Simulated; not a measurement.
# CH₅GeO radical: a spread of methods and bases

How do the results and run time of CH₅GeO radical respond when the settings are drawn wide?

Program: an electronic-structure code, Gaussian basis. Level of theory: the settings change from run to run. These are calculated values, not measurements.

### Step 1. The relaxed structure

The geometry comes from an earlier relaxation with PBE0-D4 in a triple-zeta def2 set; it is a stationary point, not always the lowest conformer.

8 atoms, charge 0, spin multiplicity 2.

Atoms are counted from 1 here; the program's logs count them from 0.

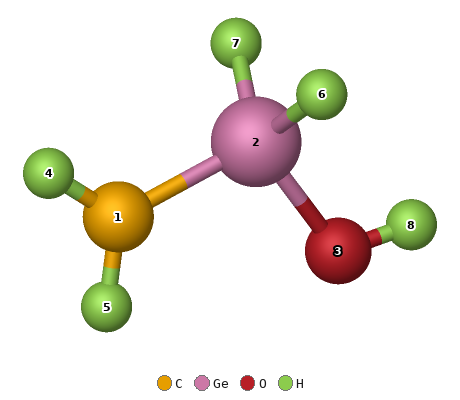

The structure; carbon amber, germanium pink, oxygen red, hydrogen green; atoms are numbered from 1 in the order of the file.

### Step 2. wB97X/6-31G*

Set apart from the defaults: charge -1, multiplicity 1.

File in.yaml:

```yaml
crystal:
  periodic: [false, false, false]
  atoms:
    - {symbol: C, position_ang: [-1.059320, 0.554327, -0.812359]}
    - {symbol: Ge, position_ang: [0.564355, 0.058264, 0.058304]}
    - {symbol: O, position_ang: [0.067669, -1.222834, 1.196746]}
    - {symbol: H, position_ang: [-1.102398, 1.313067, -1.585213]}
    - {symbol: H, position_ang: [-1.994787, 0.075673, -0.545291]}
    - {symbol: H, position_ang: [1.200540, 1.229586, 0.841997]}
    - {symbol: H, position_ang: [1.618112, -0.500436, -0.925521]}
    - {symbol: H, position_ang: [0.798127, -1.564747, 1.715637]}
basis:
  gaussian: {orbitals: "6-31G*"}
total_charge: -1
hamiltonian: {xc: {name: wB97X}}
```

The run is started by

```bash
$ dft run in.yaml --threads 4 --pin off --events-out ev --progress --plain --max-ram 10444MiB
```

Standard output:

```text
Functional definition: wB97X
  name "wB97X"
  cite "Chai & Head-Gordon, J. Chem. Phys. 128, 084106 (2008) doi:10.1063/1.2834918"
  cite "Becke, J. Chem. Phys. 107, 8554 (1997) doi:10.1063/1.475007"
  parameter omega = 0.3/bohr
  parameter cx = 0.157706
  parameter cx1 = 0.726479
  parameter cx2 = 1.04760
  parameter cx3 = -5.70635
  parameter cx4 = 13.2794
  parameter css1 = -4.33879
  parameter css2 = 18.2308
  parameter css3 = -31.7430
  parameter css4 = 17.2901
  parameter cos1 = 2.37031
  parameter cos2 = -11.3995
  parameter cos3 = 6.58405
  parameter cos4 = -3.78132
  # The coefficients of nought are those of the uniform gas.
  exchange = spin_sum(e_x_unif_sr(omega)*poly(b97_u_x, 1 - cx, cx1, cx2, cx3, cx4)) + cx*exact_x_sr(omega)
      + exact_x_lr(omega)
  correlation = spin_sum(e_c_pw_same_spin*poly(b97_u_same, 1, css1, css2, css3, css4))
      + integral(e_c_pw_opposite_spin*poly(b97_u_opposite, 1, cos1, cos2, cos3, cos4))
737 factors; integrals over basis functions are off by at most 5.7e-4 eV
197 factors; integrals over basis functions are off by at most 3.2e-6 eV
mean field evaluation 1: about -59671.3918 eV, gradient 3.7e1 eV
mean field evaluation 2: about -59672.1631 eV, gradient 3.5e1 eV
mean field evaluation 4: about -59674.4481 eV, gradient 1.3e0 eV
mean field evaluation 8: about -59674.5128 eV, gradient 8.3e-2 eV
mean field evaluation 16: about -59674.5128 eV, gradient 7.1e-5 eV
mean field -59674.51283296 eV, -2192.9978977738 hartree, gradient 7.1e-5 eV, S^2 0.000000; 0 other end points of the search recorded, 0 dependent functions left out
reference -59674.51280064 eV, -2192.9978965859 hartree; 26, 26 occupied and 49, 49 virtual orbitals, 737 factors
Total energy: -59674.51280064 eV, -2192.9978965859 hartree
```

Run time: 1.9 s. Hardware: 4 threads of Arm Neoverse V1, shared host; peak memory 0.36 GiB.

### Step 3. wB97X-V/aug-pcseg-2

Set apart from the defaults: the search for lower states set to light.

Edit in.yaml of step 2 so:

```diff
@@ -12,4 +12,6 @@
 basis:
-  gaussian: {orbitals: "6-31G*"}
-total_charge: -1
-hamiltonian: {xc: {name: wB97X}}
+  gaussian: {orbitals: aug-pcseg-2}
+magnetization: {spin_polarized: true, initial_magnetization: 1}
+hamiltonian: {xc: {name: wB97X-V}}
+scf: {lower_state_search: light}
+output: {forces: true}
```

Same command.

Standard output:

```text
Functional definition: wB97X-V
  name "wB97X-V"
  cite "Mardirossian & Head-Gordon, Phys. Chem. Chem. Phys. 16, 9904 (2014) doi:10.1039/C3CP54374A"
  cite "Becke, J. Chem. Phys. 107, 8554 (1997) doi:10.1063/1.475007"
  cite "Vydrov & Van Voorhis, J. Chem. Phys. 133, 244103 (2010) doi:10.1063/1.3521275"
  parameter omega = 0.3/bohr
  parameter cx = 0.167
  parameter cx1 = 0.603
  parameter cx2 = 1.194
  parameter css0 = 0.556
  parameter css1 = -0.257
  parameter cos0 = 1.219
  parameter cos1 = -1.850
  parameter b = 6.0
  parameter c = 0.01
  exchange = spin_sum(e_x_unif_sr(omega)*poly(b97_u_x, 1 - cx, cx1, cx2)) + cx*exact_x_sr(omega) + exact_x_lr(omega)
  correlation = spin_sum(e_c_pw_same_spin*poly(b97_u_same, css0, css1))
      + integral(e_c_pw_opposite_spin*poly(b97_u_opposite, cos0, cos1)) + vv10(b, c)
1166 factors; their error is unknown
500 factors; integrals over basis functions are off by at most 2.8e-5 eV
mean field evaluation 1: about -59672.4260 eV, gradient 4.1e1 eV
mean field evaluation 2: about -59671.2345 eV, gradient 4.6e1 eV
mean field evaluation 4: about -59678.5860 eV, gradient 1.7e0 eV
mean field evaluation 8: about -59678.6125 eV, gradient 6.4e-2 eV
mean field evaluation 16: about -59678.7697 eV, gradient 2.9e-4 eV
mean field -59678.76966723 eV, -2193.1543335476 hartree, gradient 5.3e-5 eV, S^2 0.753619; 0 other end points of the search recorded, 0 dependent functions left out
the calculation of the forces begins
reference -59678.76966495 eV, -2193.1543334638 hartree; 26, 25 occupied and 240, 241 virtual orbitals, 1166 factors
Total energy: -59678.76966495 eV, -2193.1543334638 hartree
Atom 0 at    -1.059320     0.554327    -0.812359 Å, force    -0.015450    -0.004409    -0.000257 eV/Å
Atom 1 at     0.564355     0.058264     0.058304 Å, force     0.118215     0.094763    -0.064416 eV/Å
Atom 2 at     0.067669    -1.222834     1.196746 Å, force     0.077060    -0.014867     0.033648 eV/Å
Atom 3 at    -1.102398     1.313067    -1.585213 Å, force    -0.008366     0.002227    -0.003761 eV/Å
Atom 4 at    -1.994787     0.075673    -0.545291 Å, force    -0.003731     0.006793    -0.007276 eV/Å
Atom 5 at     1.200540     1.229586     0.841997 Å, force    -0.043662    -0.076002    -0.037612 eV/Å
Atom 6 at     1.618112    -0.500436    -0.925521 Å, force    -0.067261     0.022656     0.063051 eV/Å
Atom 7 at     0.798127    -1.564747     1.715637 Å, force    -0.056805    -0.031161     0.016623 eV/Å
Dipole moment:     0.195668     0.130190    -0.078112 e Å
```

Run time: 19 s. Hardware: 4 threads of Arm Neoverse V1, shared host; peak memory 1.2 GiB.

Largest force 0.165 eV/Å, dipole 1.19 D, ⟨S²⟩ 0.754.

### Step 4. B3LYP5/def2-TZVPP

This run has charge +1, multiplicity 1, a point charge of 0.50 e beside it.

Edit in.yaml of step 3 so:

```diff
@@ -12,6 +12,5 @@
 basis:
-  gaussian: {orbitals: aug-pcseg-2}
-magnetization: {spin_polarized: true, initial_magnetization: 1}
-hamiltonian: {xc: {name: wB97X-V}}
-scf: {lower_state_search: light}
+  gaussian: {orbitals: def2-TZVPP, point_charges: [{charge: 0.50, position_ang: [6.253, 0.764, -0.604]}]}
+total_charge: 1
+hamiltonian: {xc: {name: B3LYP5}}
 output: {forces: true}
```

Same command.

Standard output:

```text
Functional definition: B3LYP5
  name "B3LYP5"
  cite "Stephens, Devlin, Chabalowski & Frisch, J. Phys. Chem. 98, 11623 (1994) doi:10.1021/j100096a001"
  cite "Becke, Phys. Rev. A 38, 3098 (1988) doi:10.1103/PhysRevA.38.3098"
  cite "Lee, Yang & Parr, Phys. Rev. B 37, 785 (1988) doi:10.1103/PhysRevB.37.785"
  cite "Vosko, Wilk & Nusair, Can. J. Phys. 58, 1200 (1980) doi:10.1139/p80-159"
  parameter a0 = 0.2
  parameter ax = 0.72
  parameter ac = 0.81
  exchange = (1 - a0 - ax)*slater_x + ax*b88_x + a0*exact_x
  correlation = (1 - ac)*vwn5_c + ac*lyp_c
1015 factors; their error is unknown
mean field evaluation 1: about -59652.8000 eV, gradient 9.9e1 eV
mean field evaluation 2: about -59541.3814 eV, gradient 2.0e2 eV
mean field evaluation 4: about -59662.9365 eV, gradient 4.6e1 eV
mean field evaluation 8: about -59669.5098 eV, gradient 1.8e-1 eV
mean field evaluation 16: about -59669.7189 eV, gradient 5.7e-3 eV
mean field -59669.71891372 eV, -2192.8217244910 hartree, gradient 2.1e-5 eV, S^2 0.000000; 0 other end points of the search recorded, 0 dependent functions left out
the calculation of the forces begins
reference -59669.71915034 eV, -2192.8217331866 hartree; 25, 25 occupied and 155, 155 virtual orbitals, 1015 factors
Total energy: -59669.71915034 eV, -2192.8217331866 hartree
Atom 0 at    -1.059320     0.554327    -0.812359 Å, force    -0.255668     0.229226    -0.290595 eV/Å
Atom 1 at     0.564355     0.058264     0.058304 Å, force     1.046876    -1.260829     1.507624 eV/Å
Atom 2 at     0.067669    -1.222834     1.196746 Å, force    -0.127192     0.658001    -0.696384 eV/Å
Atom 3 at    -1.102398     1.313067    -1.585213 Å, force    -0.139459     0.138673    -0.162740 eV/Å
Atom 4 at    -1.994787     0.075673    -0.545291 Å, force    -0.281347    -0.056969    -0.002366 eV/Å
Atom 5 at     1.200540     1.229586     0.841997 Å, force    -0.264972     0.294933    -0.239884 eV/Å
Atom 6 at     1.618112    -0.500436    -0.925521 Å, force    -0.246566     0.184854    -0.341601 eV/Å
Atom 7 at     0.798127    -1.564747     1.715637 Å, force     0.094700    -0.205908     0.240898 eV/Å
Dipole moment:    -0.431854     0.528380    -0.595976 e Å
```

Run time: 2.2 s. Hardware: 4 threads of Arm Neoverse V1, shared host; peak memory 0.37 GiB.

Largest force 2.227 eV/Å.

### Step 5. B2GP-PLYP/pcseg-2

This run has multiplicity 4, atoms shaken by 0.03 Å, the search for lower states set to off.

File in.yaml:

```yaml
crystal:
  periodic: [false, false, false]
  atoms:
    - {symbol: C, position_ang: [-1.066684, 0.556484, -0.825268]}
    - {symbol: Ge, position_ang: [0.588004, 0.057418, 0.051667]}
    - {symbol: O, position_ang: [0.089513, -1.201637, 1.190191]}
    - {symbol: H, position_ang: [-1.047953, 1.267031, -1.594495]}
    - {symbol: H, position_ang: [-1.996744, 0.052690, -0.524645]}
    - {symbol: H, position_ang: [1.217116, 1.204090, 0.788495]}
    - {symbol: H, position_ang: [1.599595, -0.496261, -0.947281]}
    - {symbol: H, position_ang: [0.811264, -1.618214, 1.677818]}
basis:
  gaussian: {orbitals: pcseg-2}
magnetization: {spin_polarized: true, initial_magnetization: 3}
hamiltonian: {xc: {name: B2GP-PLYP}}
scf: {lower_state_search: off}
output: {forces: true}
```

Launched as before.

Standard output:

```text
Functional definition: B2GP-PLYP
  name "B2GP-PLYP"
  cite "Karton, Tarnopolsky, Lamère, Schatz & Martin, J. Phys. Chem. A 112, 12868 (2008) doi:10.1021/jp801805p"
  cite "Becke, Phys. Rev. A 38, 3098 (1988) doi:10.1103/PhysRevA.38.3098"
  cite "Lee, Yang & Parr, Phys. Rev. B 37, 785 (1988) doi:10.1103/PhysRevB.37.785"
  parameter a = 0.65
  parameter c = 0.36
  exchange = (1 - a)*b88_x + a*exact_x
  correlation = (1 - c)*lyp_c + c*(mp2_os + mp2_ss)
these checks for a lower state are left out or cut short: starts, cluster_reference, orbital_swaps, neighbouring_geometries, increment
1035 factors; integrals over basis functions are off by at most 9.5e-4 eV
mean field evaluation 1: about -59647.8324 eV, gradient 3.4e1 eV
mean field evaluation 2: about -59647.9851 eV, gradient 3.4e1 eV
mean field evaluation 4: about -59653.3636 eV, gradient 4.5e0 eV
mean field evaluation 8: about -59654.0465 eV, gradient 6.4e-1 eV
mean field evaluation 16: about -59654.0883 eV, gradient 4.4e-2 eV
mean field evaluation 32: about -59654.0885 eV, gradient 1.6e-5 eV
mean field -59654.08852243 eV, -2192.2473182059 hartree, gradient 5.6e-6 eV, S^2 3.764731; 0 other end points of the search recorded, 0 dependent functions left out
11 core orbitals not correlated: weight in the atoms' cores, before any rotation towards them, 1.000 or more for the frozen orbitals, at most 0.000 for the correlated occupied ones
reference -59654.08865376 eV, -2192.2473230321 hartree; 16, 13 occupied and 146, 149 virtual orbitals, 1035 factors
second order -17.02599031 eV of doubles, -0.00000000 eV of singles
the calculation of the forces begins
Total energy: -59660.21801027 eV, -2192.4725727292 hartree
Atom 0 at    -1.066684     0.556484    -0.825268 Å, force     0.022387    -1.534358     1.621572 eV/Å
Atom 1 at     0.588004     0.057418     0.051667 Å, force     0.662732     2.778884    -3.206482 eV/Å
Atom 2 at     0.089513    -1.201637     1.190191 Å, force    -3.700237    -1.585953     1.032248 eV/Å
Atom 3 at    -1.047953     1.267031    -1.594495 Å, force    -0.278143     0.739685    -0.848412 eV/Å
Atom 4 at    -1.996744     0.052690    -0.524645 Å, force     0.485904     0.560491    -0.458217 eV/Å
Atom 5 at     1.217116     1.204090     0.788495 Å, force     0.282051     0.396324     0.309880 eV/Å
Atom 6 at     1.599595    -0.496261    -0.947281 Å, force     0.133945    -0.055812    -0.009281 eV/Å
Atom 7 at     0.811264    -1.618214     1.677818 Å, force     2.391361    -1.299261     1.558691 eV/Å
Dipole moment:    -0.195437     0.195857    -0.224054 e Å
Checks for a lower state left out: starts, cluster_reference, orbital_swaps, neighbouring_geometries, increment
```

Wall time 16 s (4 threads of Arm Neoverse V1, shared host); peak memory 0.89 GiB.

Largest force 4.295 eV/Å, dipole 1.71 D, ⟨S²⟩ 3.765.

### Step 6. B2GP-PLYP/def2-SVPD

Set apart from the defaults: high accuracy, the search for lower states set to full.

File in.yaml:

```yaml
crystal:
  periodic: [false, false, false]
  atoms:
    - {symbol: C, position_ang: [-1.059320, 0.554327, -0.812359]}
    - {symbol: Ge, position_ang: [0.564355, 0.058264, 0.058304]}
    - {symbol: O, position_ang: [0.067669, -1.222834, 1.196746]}
    - {symbol: H, position_ang: [-1.102398, 1.313067, -1.585213]}
    - {symbol: H, position_ang: [-1.994787, 0.075673, -0.545291]}
    - {symbol: H, position_ang: [1.200540, 1.229586, 0.841997]}
    - {symbol: H, position_ang: [1.618112, -0.500436, -0.925521]}
    - {symbol: H, position_ang: [0.798127, -1.564747, 1.715637]}
basis:
  gaussian: {orbitals: def2-SVPD}
magnetization: {spin_polarized: true, initial_magnetization: 1}
hamiltonian: {xc: {name: B2GP-PLYP}}
accuracy: high
scf: {lower_state_search: full}
output: {forces: true}
```

Launched as before.

Standard output:

```text
Functional definition: B2GP-PLYP
  name "B2GP-PLYP"
  cite "Karton, Tarnopolsky, Lamère, Schatz & Martin, J. Phys. Chem. A 112, 12868 (2008) doi:10.1021/jp801805p"
  cite "Becke, Phys. Rev. A 38, 3098 (1988) doi:10.1103/PhysRevA.38.3098"
  cite "Lee, Yang & Parr, Phys. Rev. B 37, 785 (1988) doi:10.1103/PhysRevB.37.785"
  parameter a = 0.65
  parameter c = 0.36
  exchange = (1 - a)*b88_x + a*exact_x
  correlation = (1 - c)*lyp_c + c*(mp2_os + mp2_ss)
2422 factors; integrals over basis functions are off by at most 4.4e-9 eV
mean field evaluation 1: about -59644.8436 eV, gradient 3.3e1 eV
mean field evaluation 2: about -59644.8785 eV, gradient 3.3e1 eV
mean field evaluation 4: about -59649.1399 eV, gradient 3.1e0 eV
mean field evaluation 8: about -59649.2024 eV, gradient 1.4e-1 eV
mean field evaluation 16: about -59649.2027 eV, gradient 1.5e-4 eV
mean field evaluation 32: about -59590.0155 eV, gradient 1.1e2 eV
mean field evaluation 64: about -59348.0860 eV, gradient 1.9e2 eV
mean field evaluation 96: about -59648.9682 eV, gradient 4.8e0 eV
mean field -59649.20269469 eV, -2192.0677673482 hartree, gradient 6.4e-8 eV, S^2 0.757068; 3 other end points of the search recorded, 0 dependent functions left out
11 core orbitals not correlated: weight in the atoms' cores, before any rotation towards them, 1.000 or more for the frozen orbitals, at most 0.000 for the correlated occupied ones
reference -59649.20271518 eV, -2192.0677681010 hartree; 15, 14 occupied and 95, 96 virtual orbitals, 2422 factors
second order -17.62811728 eV of doubles, -0.00000000 eV of singles
the calculation of the forces begins
Total energy: -59655.54883740 eV, -2192.3009837911 hartree
Atom 0 at    -1.059320     0.554327    -0.812359 Å, force     0.095942    -0.026636     0.046589 eV/Å
Atom 1 at     0.564355     0.058264     0.058304 Å, force     0.317884     0.369921    -0.287292 eV/Å
Atom 2 at     0.067669    -1.222834     1.196746 Å, force    -0.055177    -0.188262     0.172236 eV/Å
Atom 3 at    -1.102398     1.313067    -1.585213 Å, force    -0.024943     0.121516    -0.127185 eV/Å
Atom 4 at    -1.994787     0.075673    -0.545291 Å, force    -0.175550    -0.070362     0.031170 eV/Å
Atom 5 at     1.200540     1.229586     0.841997 Å, force    -0.063579    -0.118715    -0.065609 eV/Å
Atom 6 at     1.618112    -0.500436    -0.925521 Å, force    -0.102485     0.043371     0.099560 eV/Å
Atom 7 at     0.798127    -1.564747     1.715637 Å, force     0.007908    -0.130833     0.130531 eV/Å
Dipole moment:     0.200362     0.137094    -0.083709 e Å
```

Run time: 33 s. Hardware: 4 threads of Arm Neoverse V1, shared host; peak memory 0.95 GiB.

Largest force 0.566 eV/Å, dipole 1.23 D, ⟨S²⟩ 0.757.

### Step 7. BHLYP/def2-TZVPP

This run has multiplicity 4, coordinates scaled by 0.96, D4 dispersion, high accuracy.

File in.yaml:

```yaml
crystal:
  periodic: [false, false, false]
  atoms:
    - {symbol: C, position_ang: [-1.016947, 0.532154, -0.779865]}
    - {symbol: Ge, position_ang: [0.541781, 0.055933, 0.055972]}
    - {symbol: O, position_ang: [0.064963, -1.173921, 1.148876]}
    - {symbol: H, position_ang: [-1.058302, 1.260544, -1.521804]}
    - {symbol: H, position_ang: [-1.914995, 0.072646, -0.523479]}
    - {symbol: H, position_ang: [1.152519, 1.180402, 0.808317]}
    - {symbol: H, position_ang: [1.553388, -0.480419, -0.888500]}
    - {symbol: H, position_ang: [0.766202, -1.502157, 1.647011]}
basis:
  gaussian: {orbitals: def2-TZVPP}
magnetization: {spin_polarized: true, initial_magnetization: 3}
hamiltonian: {xc: {name: BHLYP}, dispersion: d4}
accuracy: high
output: {forces: true}
```

Same command.

Standard output:

```text
Functional definition: BHLYP
  name "BHLYP"
  cite "Becke, J. Chem. Phys. 98, 1372 (1993) doi:10.1063/1.464304"
  cite "Becke, Phys. Rev. A 38, 3098 (1988) doi:10.1103/PhysRevA.38.3098"
  cite "Lee, Yang & Parr, Phys. Rev. B 37, 785 (1988) doi:10.1103/PhysRevB.37.785"
  parameter a = 0.5
  exchange = (1 - a)*b88_x + a*exact_x
  correlation = lyp_c
3077 factors; integrals over basis functions are off by at most 4.6e-9 eV
mean field evaluation 1: about -59667.8552 eV, gradient 3.9e1 eV
mean field evaluation 2: about -59661.2519 eV, gradient 5.8e1 eV
mean field evaluation 4: about -59674.0407 eV, gradient 5.0e0 eV
mean field evaluation 8: about -59674.2863 eV, gradient 9.1e-1 eV
mean field evaluation 16: about -59674.4051 eV, gradient 3.0e-2 eV
mean field evaluation 32: about -59674.4052 eV, gradient 1.2e-5 eV
mean field -59674.40516187 eV, -2192.9939409343 hartree, gradient 5.5e-8 eV, S^2 3.765646; 2 other end points of the search recorded, 0 dependent functions left out
the calculation of the forces begins
reference -59674.40518951 eV, -2192.9939419497 hartree; 27, 24 occupied and 153, 156 virtual orbitals, 3077 factors
Total energy: -59674.55610555 eV, -2192.9994880120 hartree
Atom 0 at    -1.016947     0.532154    -0.779865 Å, force    -0.488157    -0.159127     0.036846 eV/Å
Atom 1 at     0.541781     0.055933     0.055972 Å, force     2.358673     3.507202    -2.871240 eV/Å
Atom 2 at     0.064963    -1.173921     1.148876 Å, force    -5.834792    -2.178785     0.702166 eV/Å
Atom 3 at    -1.058302     1.260544    -1.521804 Å, force    -0.082308     0.929441    -0.945189 eV/Å
Atom 4 at    -1.914995     0.072646    -0.523479 Å, force    -1.341584    -0.498267     0.188170 eV/Å
Atom 5 at     1.152519     1.180402     0.808317 Å, force     0.533810     0.693225     0.507779 eV/Å
Atom 6 at     1.553388    -0.480419    -0.888500 Å, force     0.784006    -0.346576    -0.542181 eV/Å
Atom 7 at     0.766202    -1.502157     1.647011 Å, force     4.070351    -1.947112     2.923649 eV/Å
Dipole moment:    -0.236999     0.166681    -0.221619 e Å
```

Wall time 19 s (4 threads of Arm Neoverse V1, shared host); peak memory 1.1 GiB.

Largest force 6.268 eV/Å, dipole 1.75 D, ⟨S²⟩ 3.766.

(Continued in part 2 of 2.)
